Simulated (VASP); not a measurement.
# Where the states of LaRh₂B₂C lie

LaRh₂B₂C (space group I4/mmm, No. 139), a = 3.888 Å and c = 10.300 Å. Calculated in VASP with the r²SCAN functional (9 × 9 × 9 k-points). The cell was relaxed with r²SCAN. Zero is the Fermi level.

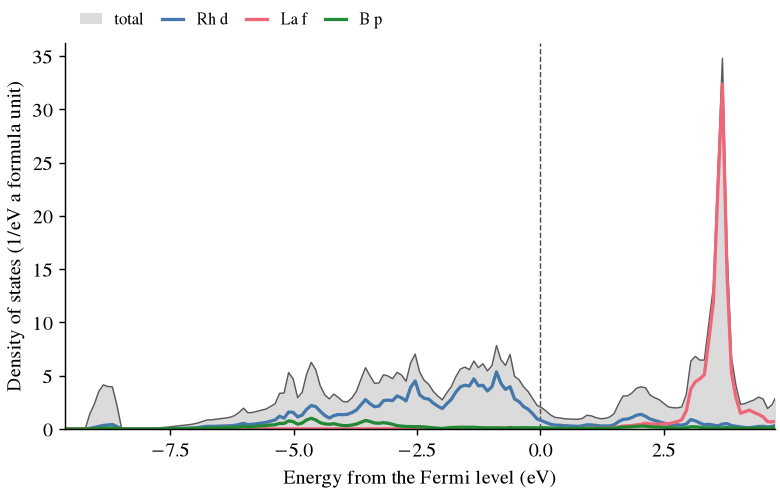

The density of states at the Fermi level is 2.1 per eV and formula unit. The filled states reach without a break from zero down to about −7.8 eV and hold 27 electrons a formula unit; taken together they are mostly Rh d (about 55 %). The next group, from −9.1 to −8.5 eV, holds 2 electrons: mainly B s (about 35 %). The run's other 22 electrons a formula unit lie deeper. The curves by orbital and the shares of the total count only what lies inside spheres round the atoms; the rest lies between them. Spin–orbit coupling isn't included. r²SCAN puts the empty La 4f states 2 to 3 eV too low. Whether LaRh₂B₂C takes this structure at room conditions isn't tested here.

Measured cost: 2.8 min on 4 MPI ranks of Intel Xeon 6975P-C (Granite Rapids), shared host (VASP, SCF and DOS, r2SCAN, LaB2Rh2C, 6 atoms, k-mesh 9×9×9, cutoff 520 eV).
